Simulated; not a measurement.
# Electronic density of states of 1T-PbI₂ monolayer

1T-PbI₂ monolayer, with a = 4.557 Å in the plane. A PBEsol calculation by the program (a plane-wave cutoff of 420 eV and 6 × 6 × 1 k-points). The curves are smoothed (Gaussian, σ = 0.17 eV). Zero is the top of the valence band.

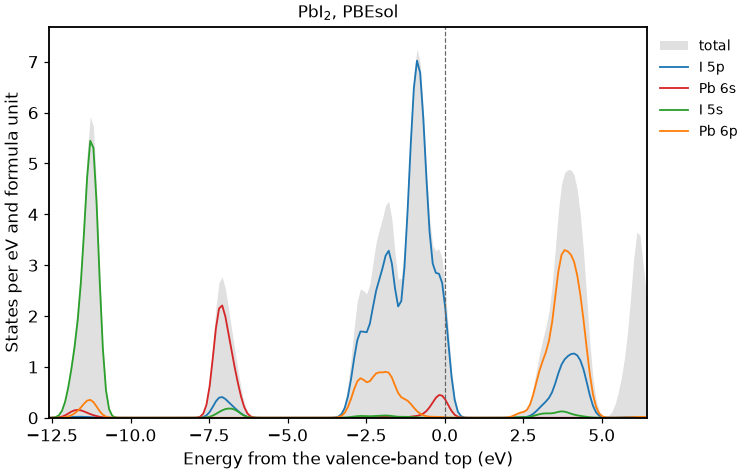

## Questions

1. What are the lowest empty states made of?
2. What are the highest filled states made of?
3. Where in the plot is the highest peak of filled states, and what makes it?
4. Which shell gives the states between −12.0 and −11.0 eV, and how many electrons per formula unit do they hold?

## Answers

1. Mainly Pb 6p (71 %) with I 5p (20 %), counted over 1.5 eV from the edge.
2. Almost purely I 5p (93 %), counted over the uppermost 1 eV.
3. Near −0.9 eV; nearly all I 5p (97 %).
4. Nearly all I 5s (91 %); 4 electrons.

PBEsol as a rule gives too small a gap. Spin–orbit coupling is left out. It splits the 6p states of Pb by over 1 eV, which narrows such gaps, often by several tenths of an eV.

Run time: 5.8 s on 4 threads of Intel Xeon Platinum 8488C (Sapphire Rapids), shared host (SCF, states at listed k-points, fields at the nuclei and DOS, PBEsol, PbI2, 3 atoms, k-mesh 6×6×1, cutoff 420 eV).
